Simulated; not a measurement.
**LaGaO3: muon and muonium states**

Wanted: stable muon positions in LaGaO3, their energies and their couplings to electrons and nuclei. The muon is a hydrogen atom in the runs.

Calculated with an electronic-structure code; DFT, PBE, plane-wave PAW, PAW set soft_1, spin-polarised where the cell is neutral, scalar-relativistic.

In doubt: warnings of the run leave room for a lower electronic state (step 3), so energies may not be the lowest and differences between runs may mislead.

## Step 1: The structure

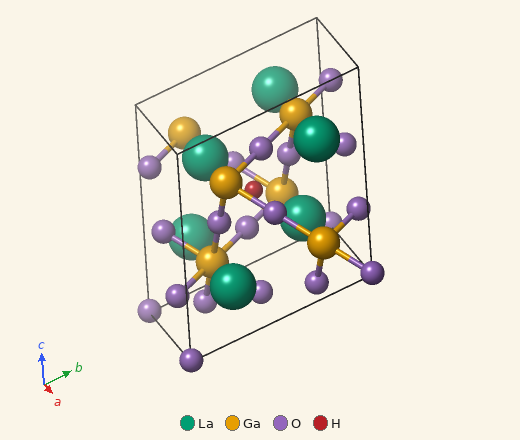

Start, viewed slightly off an axis; lanthanum teal, gallium orange, oxygen purple, hydrogen red. Some periodic images of atoms are drawn too.

The cell holds 21 atoms: 4 La, 4 Ga, 12 O and 1 H. Its edges and angles: a = 6.778 Å, b = 6.778 Å, c = 6.778 Å, α = 70.5°, β = 109.5°, γ = 70.5°. It derives from LaGaO3. Nearest the centre at fractional (-0.003, 0.249, 0.241): H21 at 0.00 Å, O18 at 1.91 Å, O11 at 1.93 Å, La4 at 1.94 Å, La1 at 1.98 Å, O9 at 1.99 Å, O17 at 2.01 Å, Ga8 at 2.71 Å. The cell carries charge +1.

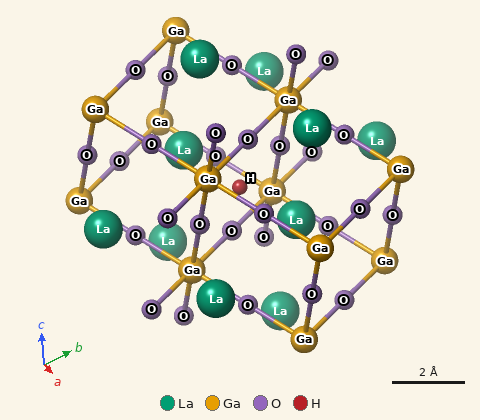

The atoms within 5 Å of the centre.

## Step 2: Start at (-0.003, 0.249, 0.241), cell charge +1

The muon is put into a void, 1.91 Å from the nearest atom. The cell has one electron fewer, as for a bare positive muon.

input.yaml

```yaml
crystal:
  lattice:
    - [-3.913456, 3.913456, -3.913456]
    - [-3.913456, -3.913456, -3.913456]
    - [-3.913456, -3.913456, 3.913456]
  atoms:
    - { symbol: La, position: [0.0, 0.0, 0.5] }
    - { symbol: La, position: [0.5, 0.0, 0.0] }
    - { symbol: La, position: [0.5, 0.5, 0.5] }
    - { symbol: La, position: [0.0, 0.5, 0.0] }
    - { symbol: Ga, position: [0.0, 0.5, 0.5] }
    - { symbol: Ga, position: [0.5, 0.5, 0.0] }
    - { symbol: Ga, position: [0.5, 0.0, 0.5] }
    - { symbol: Ga, position: [0.0, 0.0, 0.0] }
    - { symbol: O, position: [0.75, 0.5, 0.25] }
    - { symbol: O, position: [0.25, 0.5, 0.75] }
    - { symbol: O, position: [0.25, 0.0, 0.25] }
    - { symbol: O, position: [0.75, 0.0, 0.75] }
    - { symbol: O, position: [0.0, 0.25, 0.75] }
    - { symbol: O, position: [0.5, 0.25, 0.25] }
    - { symbol: O, position: [0.5, 0.75, 0.75] }
    - { symbol: O, position: [0.0, 0.75, 0.25] }
    - { symbol: O, position: [0.25, 0.25, 0.5] }
    - { symbol: O, position: [0.75, 0.25, 0.0] }
    - { symbol: O, position: [0.75, 0.75, 0.5] }
    - { symbol: O, position: [0.25, 0.75, 0.0] }
    - { symbol: H, position: [-0.00256, 0.24872, 0.24106] }
total_charge: 1
kpoints:
  mp_grid: { grid: [2, 2, 2] }
scf:
  lower_state_search: "off"
  occupations: { method: fermi_dirac, width: 0.02 }
hamiltonian:
  xc: pbe
  pseudopotentials: { kind: paw, paw: { folder: soft_1 } }
output:
  forces: true
# [... lines on directions and stored grids left out ...]
relax:
  f_tol: 0.03
  max_steps: 35
```

Run with:

```
$ dft run input.yaml --threads 4 --pin off --max-ram 8192MiB --backend cpu --events-out ev --progress --plain --runs-dir out
```

Numbers of over 12 decimals in the logs are rounded to 6 here.

Log:

```text
Engine: dft, aarch64-unknown-linux-gnu
Pseudopotentials: kind: paw
Pseudopotential: La, paw, valence charge 11, recommended cutoff 420 eV (normal), soft_1/La.paw
Pseudopotential: Ga, paw, valence charge 13, recommended cutoff 420 eV (normal), soft_1/Ga.paw
Pseudopotential: O, paw, valence charge 6, recommended cutoff 420 eV (normal), soft_1/O.paw
Pseudopotential: H, paw, valence charge 1, recommended cutoff 420 eV (normal), soft_1/H.paw
Functional definition: PBE
  parameter kappa = 0.804
  parameter beta = 0.066725
  exchange = pbe_x(kappa = kappa, mu = beta*pi^2/3)
  correlation = pbe_c(beta = beta)
Crystal: 21 atoms, lattice volume = 239.740 Å³
Basis set: ecut = 420 eV, 4729 PW (Γ), exchange–correlation on 96×96×96 points (8 copies of the dense FFT grid, shifted against one another)
Bands: 105, of which v1, the nominal top of the filled ones, is band 84 counted from 1 (83 counted from 0)
Symmetry: 1 space group operations
Space group: P1 (ITA 1), of the structure as read, at distance tolerance 6.2e-5 Å
k-points: 8
Non-local potential: La, projectors of the file, l = 0: 3, l = 1: 2, l = 2: 2, l = 3: 3
Non-local potential: Ga, projectors of the file, l = 0: 2, l = 1: 2, l = 2: 3, l = 3: 1
Non-local potential: O, projectors of the file, l = 0: 2, l = 1: 2, l = 2: 1
Non-local potential: H, projectors of the file, l = 0: 2, l = 1: 1
PAW form: soft (Blöchl's): semilocal exchange-correlation on the pseudo side does not see the compensation charge
PAW one-centre angular grid: La, 590 points (default); XC on 64 Gauss nodes
PAW one-centre angular grid: Ga, 590 points (default); XC on 64 Gauss nodes
PAW one-centre angular grid: O, 110 points (default); XC on 64 Gauss nodes
PAW one-centre angular grid: H, 110 points (default); XC on 64 Gauss nodes
Initial density: superposition of atomic densities (chi_scale 0.1, normalization cell, long waves kept (reshape's long-wave potential 0.00 eV rms))
Initial wavefunctions: pseudopotential atomic-orbital guess
Functional: x = pbe(κ = 0.804, μ = 0.219515), c = pbe(β = 0.066725)
SCF iter   1: F=—  HF=-46991.524474 eV  |F-HF|=—  |Δ(HF+E_count)|=         —  Δρ=8.88e-2  dr2=9.54e0  ethr=3.10e-3  ⟨swp⟩=4.6  Hψ=3122  notcnv=0
preconditioner: auto → Resta (q_TF=auto, 2.571 Å⁻¹)  ε∞=7.4  [insulator: Δε(μ)=0.546 eV  Ē_g=11.949 eV  σ=0.020 eV  W_gap=0.62  n_scr=78 (ndim 8)  ℏωp=30.3 eV  f_vac=0.000  D(μ)=9.48/eV (n_scr^D=78)  ε∞_Penn≈7.4]
SCF iter   2: F=—  HF=-46989.679802 eV  |F-HF|=—  |Δ(HF+E_count)|=    1.84e0  Δρ=4.18e-2  dr2=2.29e0  ethr=3.10e-3  ⟨swp⟩=2.4  Hψ=1518  notcnv=0  defer=79
SCF iter   3: F=—  HF=-46989.205772 eV  |F-HF|=—  |Δ(HF+E_count)|=   4.74e-1  Δρ=1.43e-2  dr2=3.11e-1  ethr=1.36e-3  ⟨swp⟩=3.9  Hψ=2533  notcnv=0  defer=104
[...]
relax step  18: F+E_penalty+E_count = -46993.19728239 eV  Δ(F+E_penalty+E_count) = -2.841e-4 eV  max|allowed force component| = 1.428e-2 eV/Å  Δτ_max = 0.0097 Å  (7 SCF iters, accepted)
NSCF: frozen V_eff on 8 k-points
[...]
SCF converged after 7 iterations
Free energy (F): -46993.197282 eV
Harris-Foulkes:  -46993.197282 eV  (|F-HF|=2.82e-9)
Internal energy: -46993.197282 eV  (E = F + TS)
E sigma→0 (E₀):  -46993.197282 eV
Fermi energy:    12.701931 eV
[...]
--- Forces (eV/Å), atoms counted from 1 ---
  atom   1  La     0.00418511     0.00006274    -0.00308435
  atom   2  La     0.00085084     0.00105036     0.00315859
  atom   3  La     0.00200871    -0.00064917     0.00330597
  atom   4  La    -0.00556933    -0.00251169     0.00029628
  atom   5  Ga     0.00153300     0.00167390    -0.00346898
  atom   6  Ga    -0.00273391    -0.00699820     0.00099341
  atom   7  Ga    -0.00123130    -0.00187294    -0.00433663
  atom   8  Ga    -0.00312055     0.00394594     0.00243195
[...]
atom  18  O      0.00007710     0.00102584    -0.00465809
  atom  19  O      0.00321487    -0.00034815     0.00792173
  atom  20  O     -0.01428632     0.00111237    -0.00182690
  atom  21  H      0.00438958     0.00091634     0.00595937
  max |Σ_I F_I| component: 5.74e-5 eV/Å
--- Band table (eV; the first three rows and the last of 8) ---
  k-point 0: bands = [... 80 lower, 10.8220, 10.8346, 10.8577, 10.9653, 14.3194, 15.1789, 15.4325, 15.5026, ... 17 higher]
  k-point 1: bands = [... 80 lower, 10.5234, 10.7985, 10.9119, 10.9724, 15.4272, 15.4632, 15.4756, 15.5844, ... 17 higher]
  k-point 2: bands = [... 80 lower, 10.5711, 10.6525, 10.8213, 10.9177, 15.4352, 15.5066, 15.5145, 15.5706, ... 17 higher]
  k-point 7: bands = [... 80 lower, 10.7715, 10.8626, 10.9780, 11.0044, 15.4979, 15.5151, 15.5752, 15.5829, ... 17 higher]
--- Relaxed structure (18 steps of the walk, 16 accepted, 0 SCFs on fresh bases) ---
  F+E_penalty+E_count = -46993.19728239 eV   max|allowed force component| = 1.428e-2 eV/Å
  atoms:
    - { symbol: La, position: [0.031704, 0.00097524, 0.542468] }
    - { symbol: La, position: [0.555189, -0.045375, 0.014703] }
    - { symbol: La, position: [0.505506, 0.502936, 0.506881] }
    - { symbol: La, position: [0.014315, 0.507610, -0.00536796] }
    - { symbol: Ga, position: [0.012044, 0.496735, 0.510759] }
    - { symbol: Ga, position: [0.497376, 0.504333, 0.00890321] }
    - { symbol: Ga, position: [0.500752, 0.00555708, 0.496733] }
    - { symbol: Ga, position: [0.024744, -0.012633, 0.00707066] }
    - { symbol: O, position: [0.797208, 0.459844, 0.249114] }
    - { symbol: O, position: [0.212406, 0.554050, 0.747727] }
    - { symbol: O, position: [0.184400, 0.057721, 0.251995] }
    - { symbol: O, position: [0.793050, -0.035565, 0.758584] }
    - { symbol: O, position: [-0.037886, 0.280586, 0.746306] }
    - { symbol: O, position: [0.469398, 0.289748, 0.259237] }
    - { symbol: O, position: [0.523743, 0.729223, 0.751412] }
    - { symbol: O, position: [0.029483, 0.723360, 0.249005] }
    - { symbol: O, position: [0.296979, 0.219305, 0.581616] }
    - { symbol: O, position: [0.717086, 0.234706, -0.00504337] }
    - { symbol: O, position: [0.707180, 0.770873, 0.442714] }
    - { symbol: O, position: [0.300492, 0.778049, 0.020762] }
    - { symbol: H, position: [-0.137730, 0.226683, 0.105483] }
```

Run time: 73 s. Hardware: 4 threads of Arm Neoverse V1, shared host; peak memory 0.98 GiB; 4.6 min of CPU time.

Step by step:

```
step  energy less that of the first step (eV)  largest force component (eV/Å)
   1                                   0.0000                          3.5930
   2                                  -0.8519                          0.7901
   3                                  -1.2222                          1.6949
   4                                  -1.8535                          2.5967
   5                                  -2.7241                          2.6831
   6                                  -3.1339                          2.7046
   7                                  -3.3316                          0.5687
   8                                  -3.4965                          0.6279
   9                                  -3.6668                          0.8790
  10                                  -3.8782                          0.7840
  11                                  -4.0033                          1.1843
  12                                  -4.0681                          0.1619
  13                                  -4.0815                          0.1543
  14                                  -4.1110                          0.0750
  15                                  -4.0600                          0.4069
  16                                  -4.1144                          0.0439
  17                                  -4.1142                          0.0363
  18                                  -4.1146                          0.0143
```

Relaxation steps 15, 17 were tried and not accepted.

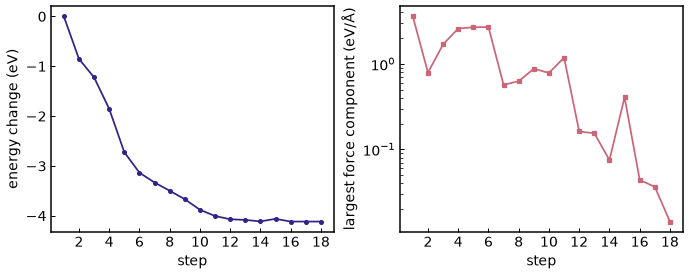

Energy and largest force along the relaxation.

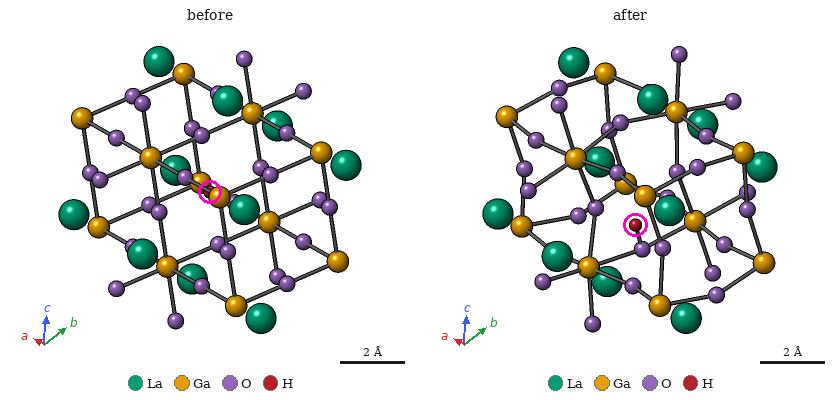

Before and after: the atoms that start within 5 Å of the centre. H21, which moves most, is ringed if it is among them.

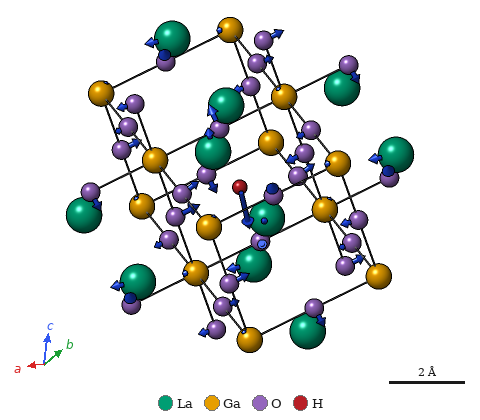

Displacements in the relaxation near the centre, exaggerated; the longest in the cell stands for 1.15 Å.

The atoms that moved most (Å):

```csv
atom,dx,dy,dz,length
H21,1.146,0.088,0.085,1.152
O11,0.023,-0.490,0.039,0.492
O17,-0.383,-0.015,0.256,0.461
O20,-0.389,0.007,-0.226,0.450
O10,-0.056,-0.350,-0.073,0.362
La2,-0.096,0.336,0.019,0.350
O9,-0.024,0.345,-0.031,0.348
O19,0.310,-0.025,-0.138,0.340
```

The relaxed structure:

```cif
data_structure
_symmetry_space_group_name_H-M 'P 1'
_symmetry_Int_Tables_number 1
_cell_length_a 6.7783
_cell_length_b 6.7783
_cell_length_c 6.7783
_cell_angle_alpha 70.529
_cell_angle_beta 109.471
_cell_angle_gamma 70.529
_cell_volume 239.74
loop_
_atom_site_label
_atom_site_type_symbol
_atom_site_fract_x
_atom_site_fract_y
_atom_site_fract_z
_atom_site_occupancy
La1 La 0.03170 0.00098 0.54247 1
La2 La 0.55519 0.95462 0.01470 1
La3 La 0.50551 0.50294 0.50688 1
La4 La 0.01432 0.50761 0.99463 1
Ga5 Ga 0.01204 0.49673 0.51076 1
Ga6 Ga 0.49738 0.50433 0.00890 1
Ga7 Ga 0.50075 0.00556 0.49673 1
Ga8 Ga 0.02474 0.98737 0.00707 1
O9 O 0.79721 0.45984 0.24911 1
O10 O 0.21241 0.55405 0.74773 1
O11 O 0.18440 0.05772 0.25200 1
O12 O 0.79305 0.96443 0.75858 1
O13 O 0.96211 0.28059 0.74631 1
O14 O 0.46940 0.28975 0.25924 1
O15 O 0.52374 0.72922 0.75141 1
O16 O 0.02948 0.72336 0.24900 1
O17 O 0.29698 0.21931 0.58162 1
O18 O 0.71709 0.23471 0.99496 1
O19 O 0.70718 0.77087 0.44271 1
O20 O 0.30049 0.77805 0.02076 1
H21 H 0.86227 0.22668 0.10548 1
```

Nearest to the muon at the end: O 0.99 Å, O 1.79 Å, Ga 2.08 Å, O 2.12 Å, Ga 2.25 Å, La 2.44 Å. The second moment of the nuclear dipoles gives a zero-field width Δ of 0.194 μs⁻¹.

## Step 3: Start at (-0.003, 0.249, 0.241), neutral cell

The muon is put into a void, 1.91 Å from the nearest atom. The cell keeps the electron, as for muonium.

Changes to input.yaml since step 2:

```diff
@@ -26,4 +26,5 @@
     - { symbol: O, position: [0.25, 0.75, 0.0] }
-    - { symbol: H, position: [-0.00256, 0.24872, 0.24106] }
-total_charge: 1
+    - { symbol: H, position: [-0.00256, 0.24872, 0.24106], spin: 0.8 }
+magnetization:
+  spin_polarized: true
 kpoints:
```

Log:

```text
[...]
Crystal: 21 atoms, lattice volume = 239.740 Å³
Basis set: ecut = 420 eV, 4729 PW (Γ), exchange–correlation on 96×96×96 points (8 copies of the dense FFT grid, shifted against one another)
Bands: 106, of which v1, the nominal top of the filled ones, is band 85 counted from 1 (84 counted from 0)
Symmetry: 1 space group operations
[...]
k-points: 8
[...]
Starting moments: Σ|m| = 0.8 μB on 1 of 21 sites
[...]
SCF iter   1: F=—  HF=-46978.812162 eV  |F-HF|=—  |Δ(HF+E_count)|=         —  Δρ=4.10e-2 (↑3.92e-2 ↓4.10e-2)  dr2=9.71e0  dr2_m=5.38e-2  M=0.825 μB ∫|m|=0.828 μB  β_m=0.30  ethr=3.10e-3  ⟨swp⟩=4.9  Hψ=6279  notcnv=0
[...]
spin=Collinear: Kerker preconditioning applied to the charge; magnetization (m = ρ↑ − ρ↓) channel mixes plain (no charge-response kernel on spin).
[...]
- { symbol: La, position: [0.00968418, 0.496758, 0.012571] }
    - { symbol: Ga, position: [0.00365954, 0.496107, 0.499847] }
    - { symbol: Ga, position: [0.507116, 0.501141, 0.00611613] }
    - { symbol: Ga, position: [0.496325, 0.00346031, 0.499850] }
    - { symbol: Ga, position: [0.00761041, 0.000647156, 0.00609472] }
    - { symbol: O, position: [0.731694, 0.567515, 0.207468] }
    - { symbol: O, position: [0.249128, 0.469216, 0.788865] }
    - { symbol: O, position: [0.275350, 0.023847, 0.207484] }
    - { symbol: O, position: [0.758449, -0.040125, 0.788880] }
    - { symbol: O, position: [0.000954311, 0.219734, 0.715599] }
    - { symbol: O, position: [0.570740, 0.220530, 0.282851] }
    - { symbol: O, position: [0.435696, 0.784962, 0.715568] }
    - { symbol: O, position: [0.00379083, 0.787507, 0.282869] }
    - { symbol: O, position: [0.268331, 0.295243, 0.472724] }
    - { symbol: O, position: [0.732843, 0.292654, -0.060185] }
    - { symbol: O, position: [0.760967, 0.714032, 0.546561] }
    - { symbol: O, position: [0.248080, 0.712496, 0.035212] }
    - { symbol: H, position: [-0.077856, 0.221455, 0.200345] }
[key lines of the parts left out:]
SCF converged after 8 iterations
Magnetization: 1.0000 μB (85.0000 up, 84.0000 down)
Free energy (F): -46978.264308 eV
Fermi energy:    12.824132 eV
```

It took 3.9 min on 4 threads; peak memory 1.7 GiB.

The steps of the relaxation:

| step | energy less that of the first step (eV) | largest force component (eV/Å) |
| --- | --- | --- |
| 1 | 0.0000 | 1.7700 |
| 2 | -0.1276 | 1.1161 |
| 3 | -0.2732 | 0.3448 |
| 4 | -0.3413 | 0.3119 |
| 5 | -0.4804 | 0.2282 |
| 6 | -0.5019 | 0.2619 |
| 7 | -0.5513 | 0.1153 |
| 8 | -0.5629 | 0.2423 |
| 9 | -0.7228 | 0.8298 |
| 10 | -0.5798 | 0.9496 |
| 11 | -0.9237 | 0.2718 |
| 12 | -1.0732 | 0.2075 |
| 13 | -1.1488 | 0.2064 |
| 14 | -1.1507 | 0.2879 |
| 15 | -1.1564 | 0.0537 |
| 16 | -1.1564 | 0.0540 |
| 17 | -1.1600 | 0.0173 |

Relaxation step 10 was tried and not accepted.

The atoms that moved most (Å):

| atom | dx | dy | dz | length |
| --- | --- | --- | --- | --- |
| H21 | 0.561 | -0.029 | 0.242 | 0.611 |
| La1 | -0.032 | 0.001 | 0.420 | 0.421 |
| O11 | -0.026 | 0.172 | -0.359 | 0.399 |
| O9 | -0.026 | -0.169 | -0.359 | 0.398 |
| O14 | -0.290 | 0.264 | -0.033 | 0.393 |
| O16 | -0.290 | -0.261 | -0.033 | 0.391 |
| O17 | -0.142 | 0.001 | -0.356 | 0.383 |
| O18 | 0.136 | 0.001 | -0.335 | 0.362 |

Final coordinates:

```cif
data_structure
_symmetry_space_group_name_H-M 'P 1'
_symmetry_Int_Tables_number 1
_cell_length_a 6.7783
_cell_length_b 6.7783
_cell_length_c 6.7783
_cell_angle_alpha 70.529
_cell_angle_beta 109.471
_cell_angle_gamma 70.529
_cell_volume 239.74
loop_
_atom_site_label
_atom_site_type_symbol
_atom_site_fract_x
_atom_site_fract_y
_atom_site_fract_z
_atom_site_occupancy
La1 La 0.00428 0.94621 0.55771 1
La2 La 0.50656 0.01694 0.98926 1
La3 La 0.50404 0.51838 0.48536 1
La4 La 0.00968 0.49676 0.01257 1
Ga5 Ga 0.00366 0.49611 0.49985 1
Ga6 Ga 0.50712 0.50114 0.00612 1
Ga7 Ga 0.49632 0.00346 0.49985 1
Ga8 Ga 0.00761 0.00065 0.00609 1
O9 O 0.73169 0.56752 0.20747 1
O10 O 0.24913 0.46922 0.78887 1
O11 O 0.27535 0.02385 0.20748 1
O12 O 0.75845 0.95988 0.78888 1
O13 O 0.00095 0.21973 0.71560 1
O14 O 0.57074 0.22053 0.28285 1
O15 O 0.43570 0.78496 0.71557 1
O16 O 0.00379 0.78751 0.28287 1
O17 O 0.26833 0.29524 0.47272 1
O18 O 0.73284 0.29265 0.93982 1
O19 O 0.76097 0.71403 0.54656 1
O20 O 0.24808 0.71250 0.03521 1
H21 H 0.92214 0.22145 0.20035 1
```

Nearest to the muon at the end: O 1.58 Å, La 2.25 Å, La 2.26 Å, O 2.30 Å, O 2.30 Å, Ga 2.36 Å. The cell's moment is 1.00 μB; no contact coupling was obtained.

(Continued in part 2 of 2.)

[Logs are printed without paths, hosts, clocks, repeated set-up lines and the standing remarks that a program may print on its own settings, such as how far it seeks lower states.]

[Hosts, paths, dates, database ids (printed as entryN), source tags and the programs' standing remarks are cut or masked in the printed files.]
